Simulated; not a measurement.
# BH₂+ (triplet): one geometry, many settings at distance B1–H2 = 1.789 Å

What do other methods and options give for BH₂+ (triplet) at this geometry, and how long do they take?

Computed with an electronic-structure code, Gaussian basis. Level: the settings change from run to run.

12 further runs of the same task are left out: 9 that didn't finish, 3 set aside as unsound or not needed.

### Step 1. The system

The geometry derives from a PBE0/def2-TZVP stationary point (not a proven minimum). One bond is set to the value named and the two fragments are kept rigid.

3 atoms, charge 1, spin multiplicity 3.

Atoms are counted from 1 here; the program's logs count them from 0.

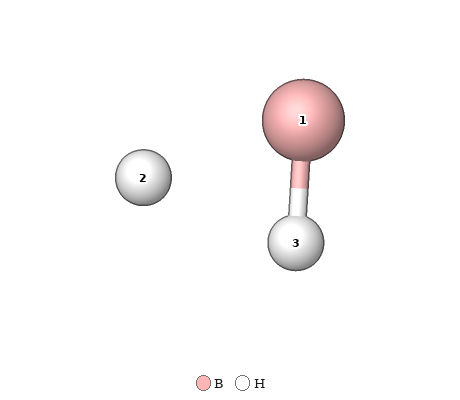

The structure; boron pink, hydrogen white; atoms are numbered from 1 in the order of the file.

Coordinates:

| atom | x (Å) | y (Å) | z (Å) |
| --- | --- | --- | --- |
| B1 | 0.0000 | -0.0215 | -0.2021 |
| H2 | 0.0000 | 0.9632 | 1.2915 |
| H3 | 0.0000 | -0.7321 | 0.8757 |

### Step 2. BCCD on ROHF/cc-pVTZ-DK

Contents of in.yaml:

```yaml
crystal:
  periodic: [false, false, false]
  atoms:
    - {symbol: B, position_ang: [0.000000, -0.021546, -0.202054]}
    - {symbol: H, position_ang: [0.000000, 0.963196, 1.291534]}
    - {symbol: H, position_ang: [0.000000, -0.732102, 0.875668]}
basis:
  gaussian: {orbitals: cc-pVTZ-DK, fitting: {mean_field: def2-universal-jkfit}}
total_charge: 1
magnetization: {spin_polarized: false, initial_magnetization: 2}
correlation: {method: bccd, electrons: all}
scf: {lower_state_search: full}
```

On the command line:

```
> dft run in.yaml --threads 1 --pin off --events-out ev --progress --plain --max-ram 2393MiB
```

Output:

```text
Functional definition: HF
  name "HF"
  cite "Fock, Z. Phys. 61, 126 (1930) doi:10.1007/BF01340294"
  parent pbe
  exchange = exact_x
  correlation = 0
111 factors; integrals over basis functions are off by at most 1.4e0 eV
mean field evaluation 1: about -688.2881 eV, gradient 6.3e0 eV
mean field evaluation 2: about -688.8955 eV, gradient 2.7e0 eV
mean field evaluation 4: about -689.1350 eV, gradient 4.1e-1 eV
mean field evaluation 8: about -688.2882 eV, gradient 6.3e0 eV
mean field evaluation 16: about -675.8935 eV, gradient 2.8e1 eV
mean field evaluation 32: about -689.1414 eV, gradient 7.7e-6 eV
mean field -689.14139996 eV, -25.3254793316 hartree, gradient 3.8e-6 eV, S^2 2.000000; 4 other end points of the search recorded, 0 dependent functions left out
reference -689.14139996 eV, -25.3254793316 hartree; 4, 2 occupied and 54, 56 virtual orbitals, 111 factors
second order -1.57756947 eV of doubles, -0.05924422 eV of singles
cycle   1  -1.95144226 eV  change   -3.1e-1 eV  update   5.2e-2
cycle   2  -2.12656422 eV  change   -1.8e-1 eV  update   3.0e-2
cycle   3  -2.14551942 eV  change   -1.9e-2 eV  update   1.5e-2
cycle   4  -2.14908636 eV  change   -3.6e-3 eV  update   4.8e-3
cycle   5  -2.14702540 eV  change    2.1e-3 eV  update   2.0e-3
cycle   6  -2.14690141 eV  change    1.2e-4 eV  update   9.6e-4
cycle   7  -2.14693298 eV  change   -3.2e-5 eV  update   3.8e-4
cycle   8  -2.14686086 eV  change    7.2e-5 eV  update   1.2e-4
cycle   9  -2.14688494 eV  change   -2.4e-5 eV  update   4.1e-5
cycle  10  -2.14688939 eV  change   -4.4e-6 eV  update   1.2e-5
cycle  11  -2.14688188 eV  change    7.5e-6 eV  update   5.1e-6
cycle  12  -2.14688117 eV  change    7.1e-7 eV  update   1.9e-6
Total energy: -691.28828113 eV, -25.4043757594 hartree
Relativity: scalar
```

Wall time 1.1 s (1 thread of Intel Xeon Platinum 8259CL at 2.50GHz, shared host).

From the report: correlation -2.1469 eV; largest double amplitude 0.07.

### Step 3. BCCD(T) on UHF/6-31++G**

Contents of in.yaml:

```yaml
crystal:
  periodic: [false, false, false]
  atoms:
    - {symbol: B, position_ang: [0.000000, -0.021546, -0.202054]}
    - {symbol: H, position_ang: [0.000000, 0.963196, 1.291534]}
    - {symbol: H, position_ang: [0.000000, -0.732102, 0.875668]}
basis:
  gaussian: {orbitals: "6-31++G**"}
total_charge: 1
magnetization: {spin_polarized: true, initial_magnetization: 2}
correlation: {method: bccd_t, electrons: all}
```

Same command.

Output, cut to the lines that bear on the results:

```text
Functional definition: HF
  name "HF"
  cite "Fock, Z. Phys. 61, 126 (1930) doi:10.1007/BF01340294"
  parent pbe
[...]
278 factors; integrals over basis functions are off by at most 1.2e-3 eV
[...]
mean field -688.81330892 eV, -25.3134222085 hartree, gradient 4.1e-6 eV, S^2 2.018635; 0 other end points of the search recorded, 0 dependent functions left out
reference -688.81330892 eV, -25.3134222085 hartree; 4, 2 occupied and 27, 29 virtual orbitals, 278 factors
second order -1.17393549 eV of doubles, -0.00000000 eV of singles
cycle   1  -1.43408569 eV  change   -2.6e-1 eV  update   4.7e-2
[...]
cycle  11  -1.61678448 eV  change   -2.3e-6 eV  update   3.4e-6
perturbative correction -0.03122967 eV, -0.0011476690 hartree
Total energy: -690.46132307 eV, -25.3739856114 hartree
```

It took 0.69 s on 1 thread of Intel Xeon Platinum 8259CL at 2.50GHz, shared host.

From the report: ⟨S²⟩ of the determinant 2.019 (pure triplet: 2.00); correlation -1.6480 eV; largest double amplitude 0.07.

### Step 4. CASSCF(2,9)/def2-SVP

Contents of in.yaml:

```yaml
crystal:
  periodic: [false, false, false]
  atoms:
    - {symbol: B, position_ang: [0.000000, -0.021546, -0.202054]}
    - {symbol: H, position_ang: [0.000000, 0.963196, 1.291534]}
    - {symbol: H, position_ang: [0.000000, -0.732102, 0.875668]}
basis:
  gaussian: {orbitals: def2-SVP}
total_charge: 1
magnetization: {spin_polarized: false, initial_magnetization: 2}
correlation: {active_space: {window: {electrons: 2, orbitals: 9}, states: [{multiplicity: 3, weights: [0.5, 1, 1, 1]}], root: 1}}
accuracy: high
```

Launched as before.

Output:

```text
Functional definition: HF
  name "HF"
  cite "Fock, Z. Phys. 61, 126 (1930) doi:10.1007/BF01340294"
  parent pbe
  exchange = exact_x
  correlation = 0
477 factors; integrals over basis functions are off by at most 2.8e-9 eV
mean field evaluation 1: about -687.2869 eV, gradient 6.1e0 eV
mean field evaluation 2: about -687.2882 eV, gradient 6.1e0 eV
mean field evaluation 4: about -688.0670 eV, gradient 1.2e0 eV
mean field evaluation 8: about -688.1138 eV, gradient 5.6e-3 eV
mean field -688.11380506 eV, -25.2877159158 hartree, gradient 2.0e-8 eV, S^2 2.000000; 0 other end points of the search recorded, 0 dependent functions left out
reference -688.11380506 eV, -25.2877159158 hartree; 4, 2 occupied and 20, 22 virtual orbitals, 477 factors
state -688.07342876 eV, -25.2862321142 hartree
state -684.52266084 eV, -25.1557437997 hartree
state -683.40400509 eV, -25.1146339592 hartree
state -682.12822581 eV, -25.0677499354 hartree
Total energy: -684.52266084 eV, -25.1557437997 hartree
```

Wall time 1.6 s (1 thread of Intel Xeon Platinum 8259CL at 2.50GHz, shared host).

From the report: 81 determinants; active occupations (of the averaged states) 0.71, 0.57, 0.43, 0.28, 0.00, 0.00, 0.00, 0.00, 0.00.

### Step 5. BCCD(T)/cc-pVTZ

Contents of in.yaml:

```yaml
crystal:
  periodic: [false, false, false]
  atoms:
    - {symbol: B, position_ang: [0.000000, -0.021546, -0.202054]}
    - {symbol: H, position_ang: [0.000000, 0.963196, 1.291534]}
    - {symbol: H, position_ang: [0.000000, -0.732102, 0.875668]}
basis:
  gaussian: {orbitals: cc-pVTZ}
total_charge: 1
magnetization: {spin_polarized: false, initial_magnetization: 2}
hamiltonian: {xc: {name: PBE}}
correlation: {method: bccd_t, electrons: all}
```

Same command.

Output, cut to the lines that bear on the results:

```text
Functional definition: PBE
  name "PBE"
  cite "Perdew, Burke & Ernzerhof, Phys. Rev. Lett. 77, 3865 (1996) doi:10.1103/PhysRevLett.77.3865"
  parent pbe
[...]
328 factors; integrals over basis functions are off by at most 1.1e-3 eV
[...]
mean field -691.64834555 eV, -25.4176078829 hartree, gradient 3.4e-6 eV, S^2 2.000000; 0 other end points of the search recorded, 0 dependent functions left out
reference -688.66872808 eV, -25.3081089605 hartree; 4, 2 occupied and 54, 56 virtual orbitals, 328 factors
second order -1.78018715 eV of doubles, -0.25200632 eV of singles
cycle   1  -2.30281365 eV  change   -2.7e-1 eV  update   4.4e-2
[...]
cycle  11  -2.43713097 eV  change    1.2e-7 eV  update   3.8e-6
perturbative correction -0.04727525 eV, -0.0017373333 hartree
Total energy: -691.15313430 eV, -25.3994092051 hartree
```

It took 2.1 s on 1 thread of Intel Xeon Platinum 8259CL at 2.50GHz, shared host.

From the report: correlation -2.4844 eV; largest double amplitude 0.07.

### Step 6. CCSDT(Q) on ROHF/def2-SVP

Edit in.yaml of step 5 so:

```diff
@@ -7,6 +7,6 @@
 basis:
-  gaussian: {orbitals: cc-pVTZ}
+  gaussian: {orbitals: def2-SVP}
 total_charge: 1
 magnetization: {spin_polarized: false, initial_magnetization: 2}
-hamiltonian: {xc: {name: PBE}}
-correlation: {method: bccd_t, electrons: all}
+correlation: {method: ccsdt_q, electrons: outside_noble_gas, diis_vectors: 4}
+accuracy: high
```

Launched as before.

Output:

```text
Functional definition: HF
  name "HF"
  cite "Fock, Z. Phys. 61, 126 (1930) doi:10.1007/BF01340294"
  parent pbe
  exchange = exact_x
  correlation = 0
477 factors; integrals over basis functions are off by at most 2.8e-9 eV
mean field evaluation 1: about -687.2869 eV, gradient 6.1e0 eV
mean field evaluation 2: about -687.2882 eV, gradient 6.1e0 eV
mean field evaluation 4: about -688.0670 eV, gradient 1.2e0 eV
mean field evaluation 8: about -688.1138 eV, gradient 5.6e-3 eV
mean field evaluation 16: about -687.2870 eV, gradient 6.1e0 eV
mean field evaluation 32: about -684.5306 eV, gradient 4.9e-3 eV
mean field -688.11380506 eV, -25.2877159158 hartree, gradient 2.0e-8 eV, S^2 2.000000; 0 other end points of the search recorded, 0 dependent functions left out
1 core orbitals not correlated: weight in the atoms' cores, before any rotation towards them, 1.000 or more for the frozen orbitals, at most 0.000 for the correlated occupied ones
reference -688.11380506 eV, -25.2877159158 hartree; 3, 1 occupied and 20, 22 virtual orbitals, 477 factors
second order -1.09251149 eV of doubles, -0.05719496 eV of singles
cycle   1  -1.42728310 eV  change   -2.8e-1 eV  update   5.2e-2
cycle   2  -1.63345503 eV  change   -2.1e-1 eV  update   3.1e-2
cycle   3  -1.67694358 eV  change   -4.3e-2 eV  update   1.5e-2
cycle   4  -1.68628745 eV  change   -9.3e-3 eV  update   4.2e-3
cycle   5  -1.68542143 eV  change    8.7e-4 eV  update   1.8e-3
cycle   6  -1.68581665 eV  change   -4.0e-4 eV  update   8.2e-4
cycle   7  -1.68626419 eV  change   -4.5e-4 eV  update   4.0e-4
cycle   8  -1.68625584 eV  change    8.4e-6 eV  update   1.4e-4
cycle   9  -1.68616679 eV  change    8.9e-5 eV  update   6.8e-5
cycle  10  -1.68611099 eV  change    5.6e-5 eV  update   3.0e-5
cycle  11  -1.68607036 eV  change    4.1e-5 eV  update   1.7e-5
cycle  12  -1.68604855 eV  change    2.2e-5 eV  update   9.5e-6
cycle  13  -1.68604432 eV  change    4.2e-6 eV  update   4.2e-6
cycle  14  -1.68604156 eV  change    2.8e-6 eV  update   2.4e-6
cycle  15  -1.68604084 eV  change    7.2e-7 eV  update   1.1e-6
cycle  16  -1.68604036 eV  change    4.8e-7 eV  update   5.9e-7
cycle  17  -1.68604004 eV  change    3.2e-7 eV  update   2.7e-7
cycle  18  -1.68604002 eV  change    1.6e-8 eV  update   1.4e-7
cycle  19  -1.68604009 eV  change   -6.8e-8 eV  update   8.8e-8
cycle  20  -1.68604019 eV  change   -9.8e-8 eV  update   5.0e-8
cycle  21  -1.68604024 eV  change   -4.6e-8 eV  update   2.7e-8
cycle  22  -1.68604026 eV  change   -2.4e-8 eV  update   1.6e-8
cycle  23  -1.68604026 eV  change   -2.5e-9 eV  update   1.4e-8
cycle  24  -1.68604027 eV  change   -1.1e-8 eV  update   6.5e-9
cycle  25  -1.68604028 eV  change   -3.3e-9 eV  update   2.3e-9
cycle  26  -1.68604028 eV  change  -4.8e-10 eV  update  8.3e-10
cycle  27  -1.68604028 eV  change  -7.0e-11 eV  update  3.3e-10
perturbative correction -0.00026424 eV, -0.0000097105 hartree
Total energy: -689.80010958 eV, -25.3496864637 hartree
```

It took 2 s on 1 thread of Intel Xeon Platinum 8259CL at 2.50GHz, shared host.

From the report: correlation -1.6863 eV; T1 0.046; largest double amplitude 0.07.

### Step 7. BCCD(T) on UHF/STO-3G

Contents of in.yaml:

```yaml
crystal:
  periodic: [false, false, false]
  atoms:
    - {symbol: B, position_ang: [0.000000, -0.021546, -0.202054]}
    - {symbol: H, position_ang: [0.000000, 0.963196, 1.291534]}
    - {symbol: H, position_ang: [0.000000, -0.732102, 0.875668]}
basis:
  gaussian: {orbitals: STO-3G}
total_charge: 1
magnetization: {spin_polarized: true, initial_magnetization: 2}
correlation: {method: bccd_t, electrons: outside_noble_gas}
output: {forces: true}
```

Same command.

Output, cut to the lines that bear on the results:

```text
Functional definition: HF
  name "HF"
  cite "Fock, Z. Phys. 61, 126 (1930) doi:10.1007/BF01340294"
  parent pbe
[...]
85 factors; integrals over basis functions are off by at most 1.4e-5 eV
[...]
mean field -680.19751042 eV, -24.9967974533 hartree, gradient 1.3e-6 eV, S^2 2.019412; 0 other end points of the search recorded, 0 dependent functions left out
1 core orbitals not correlated: weight in the atoms' cores, before any rotation towards them, 1.000 or more for the frozen orbitals, at most 0.000 for the correlated occupied ones
reference -680.19751042 eV, -24.9967974533 hartree; 3, 1 occupied and 3, 5 virtual orbitals, 85 factors
second order -0.53089433 eV of doubles, -0.00000000 eV of singles
cycle   1  -0.75480787 eV  change   -2.2e-1 eV  update   4.9e-2
[...]
cycle  12  -0.98420285 eV  change    5.3e-7 eV  update   6.5e-7
perturbative correction -0.00902279 eV, -0.0003315816 hartree
[...]
Total energy: -681.19073607 eV, -25.0332978227 hartree
Atom 0 at     0.000000    -0.021546    -0.202054 Å, force    -0.000000     0.433450     2.334463 eV/Å
Atom 1 at     0.000000     0.963196     1.291534 Å, force    -0.000000    -0.192408    -1.301199 eV/Å
Atom 2 at     0.000000    -0.732102     0.875668 Å, force     0.000000    -0.241043    -1.033264 eV/Å
Dipole moment:    -0.000000     0.068598     0.036964 e Å
```

Wall time 0.27 s (1 thread of Intel Xeon Platinum 8259CL at 2.50GHz, shared host).

From the report: ⟨S²⟩ of the determinant 2.019 (pure triplet: 2.00); correlation -0.9932 eV; largest double amplitude 0.09.

### Step 8. CCSD on UHF/6-31G*

Edit in.yaml of step 7 so:

```diff
@@ -7,6 +7,6 @@
 basis:
-  gaussian: {orbitals: STO-3G}
+  gaussian: {orbitals: "6-31G*"}
 total_charge: 1
 magnetization: {spin_polarized: true, initial_magnetization: 2}
-correlation: {method: bccd_t, electrons: outside_noble_gas}
-output: {forces: true}
+correlation: {method: ccsd, electrons: outside_noble_gas}
+accuracy: high
```

Launched as before.

Output, cut to the lines that bear on the results:

```text
Functional definition: HF
  name "HF"
  cite "Fock, Z. Phys. 61, 126 (1930) doi:10.1007/BF01340294"
  parent pbe
[...]
347 factors; integrals over basis functions are off by at most 2.7e-9 eV
[...]
mean field -688.70683778 eV, -25.3095094661 hartree, gradient 1.5e-8 eV, S^2 2.018373; 0 other end points of the search recorded, 0 dependent functions left out
1 core orbitals not correlated: weight in the atoms' cores, before any rotation towards them, 1.000 or more for the frozen orbitals, at most 0.000 for the correlated occupied ones
reference -688.70683778 eV, -25.3095094661 hartree; 3, 1 occupied and 15, 17 virtual orbitals, 347 factors
second order -0.91748443 eV of doubles, -0.00000000 eV of singles
cycle   1  -1.15923983 eV  change   -2.4e-1 eV  update   4.8e-2
[...]
cycle  23  -1.36088670 eV  change   2.5e-10 eV  update  1.7e-10
Total energy: -690.06772448 eV, -25.3595211298 hartree
```

Run time: 0.33 s. Hardware: 1 thread of Intel Xeon Platinum 8259CL at 2.50GHz, shared host.

From the report: ⟨S²⟩ of the determinant 2.018 (pure triplet: 2.00); correlation -1.3609 eV; T1 0.028; largest double amplitude 0.07.

### Step 9. CCSDT on UHF/cc-pVDZ

Edit in.yaml of step 8 so:

```diff
@@ -7,6 +7,6 @@
 basis:
-  gaussian: {orbitals: "6-31G*"}
+  gaussian: {orbitals: cc-pVDZ}
 total_charge: 1
 magnetization: {spin_polarized: true, initial_magnetization: 2}
-correlation: {method: ccsd, electrons: outside_noble_gas}
-accuracy: high
+correlation: {method: ccsdt, electrons: all}
+scf: {lower_state_search: light}
```

Same command.

Output, cut to the lines that bear on the results:

```text
Functional definition: HF
  name "HF"
  cite "Fock, Z. Phys. 61, 126 (1930) doi:10.1007/BF01340294"
  parent pbe
[...]
429 factors; integrals over basis functions are off by at most 1.8e-7 eV
[...]
mean field -688.92392995 eV, -25.3174874563 hartree, gradient 2.9e-6 eV, S^2 2.019284; 1 other end points of the search recorded, 0 dependent functions left out
determinant -688.92392995 eV, -25.3174874563 hartree, with singles and doubles -690.49870978 eV, -25.3753595475 hartree
determinant -685.63705884 eV, -25.1966971707 hartree, with singles and doubles -687.06398925 eV, -25.2491358964 hartree
reference -688.92392995 eV, -25.3174874563 hartree; 4, 2 occupied and 20, 22 virtual orbitals, 429 factors
second order -1.09096799 eV of doubles, -0.00000000 eV of singles
cycle   1  -1.37077154 eV  change   -2.8e-1 eV  update   5.0e-2
[...]
cycle  14  -1.61889570 eV  change   -5.4e-7 eV  update   2.5e-7
Total energy: -690.54282565 eV, -25.3769807758 hartree
```

Run time: 1.4 s. Hardware: 1 thread of Intel Xeon Platinum 8259CL at 2.50GHz, shared host.

From the report: ⟨S²⟩ of the determinant 2.019 (pure triplet: 2.00); correlation -1.6189 eV; T1 0.023; largest double amplitude 0.07.

### Step 10. CCSD on ROHF/def2-mTZVP

Contents of in.yaml:

```yaml
crystal:
  periodic: [false, false, false]
  atoms:
    - {symbol: B, position_ang: [0.000000, -0.021546, -0.202054]}
    - {symbol: H, position_ang: [0.000000, 0.963196, 1.291534]}
    - {symbol: H, position_ang: [0.000000, -0.732102, 0.875668]}
basis:
  gaussian: {orbitals: def2-mTZVP}
total_charge: 1
magnetization: {spin_polarized: false, initial_magnetization: 2}
correlation: {method: ccsd, electrons: outside_noble_gas}
scf: {omitted_lower_state_checks: [cluster_reference]}
```

Launched as before.

Output, cut to the lines that bear on the results:

```text
Functional definition: HF
  name "HF"
  cite "Fock, Z. Phys. 61, 126 (1930) doi:10.1007/BF01340294"
  parent pbe
[...]
247 factors; integrals over basis functions are off by at most 1.1e-3 eV
[...]
mean field -688.75151433 eV, -25.3111512990 hartree, gradient 2.5e-6 eV, S^2 2.000000; 0 other end points of the search recorded, 0 dependent functions left out
1 core orbitals not correlated: weight in the atoms' cores, before any rotation towards them, 1.000 or more for the frozen orbitals, at most 0.000 for the correlated occupied ones
reference -688.75151433 eV, -25.3111512990 hartree; 3, 1 occupied and 21, 23 virtual orbitals, 247 factors
second order -0.94185968 eV of doubles, -0.05552500 eV of singles
cycle   1  -1.24436222 eV  change   -2.5e-1 eV  update   5.1e-2
[...]
cycle  11  -1.46607526 eV  change   -1.2e-6 eV  update   3.1e-6
Total energy: -690.21758959 eV, -25.3650285711 hartree
Checks for a lower state left out: cluster_reference
```

Run time: 0.3 s. Hardware: 1 thread of Intel Xeon Platinum 8259CL at 2.50GHz, shared host.

From the report: correlation -1.4661 eV; T1 0.045; largest double amplitude 0.07.

### Step 11. The runs in one table

| level | correlated | functions | energy (eV) | time |
| --- | --- | --- | --- | --- |
| BCCD on ROHF/cc-pVTZ-DK | all | 58 | -691.2883 | 1.1 s |
| BCCD(T) on UHF/6-31++G** | all | 31 | -690.4613 | 0.69 s |
| CASSCF(2,9)/def2-SVP (excited root 1 of an average) |  | 24 | -684.5227 | 1.6 s |
| BCCD(T)/cc-pVTZ (on PBE orbitals) | all | 58 | -691.1531 | 2.1 s |
| CCSDT(Q) on ROHF/def2-SVP | outside noble gas | 24 | -689.8001 | 2 s |
| BCCD(T) on UHF/STO-3G | outside noble gas | 7 | -681.1907 | 0.27 s |
| CCSD on UHF/6-31G* | outside noble gas | 19 | -690.0677 | 0.33 s |
| CCSDT on UHF/cc-pVDZ | all | 24 | -690.5428 | 1.4 s |
| CCSD on ROHF/def2-mTZVP | outside noble gas | 25 | -690.2176 | 0.3 s |

### Step 12. Outcome

| quantity | value |
| --- | --- |
| runs | 9 |
| quickest | BCCD(T) on UHF/STO-3G, 0.27 s |
| slowest | BCCD(T)/cc-pVTZ (on PBE orbitals), 2.1 s |

What this shows: Total energies in different bases, with other cores or another treatment of relativity can't be set against each other. BCCD(T)/cc-pVTZ (on PBE orbitals) took 8 times as long as BCCD(T) on UHF/STO-3G; the jobs differ in more than the method.
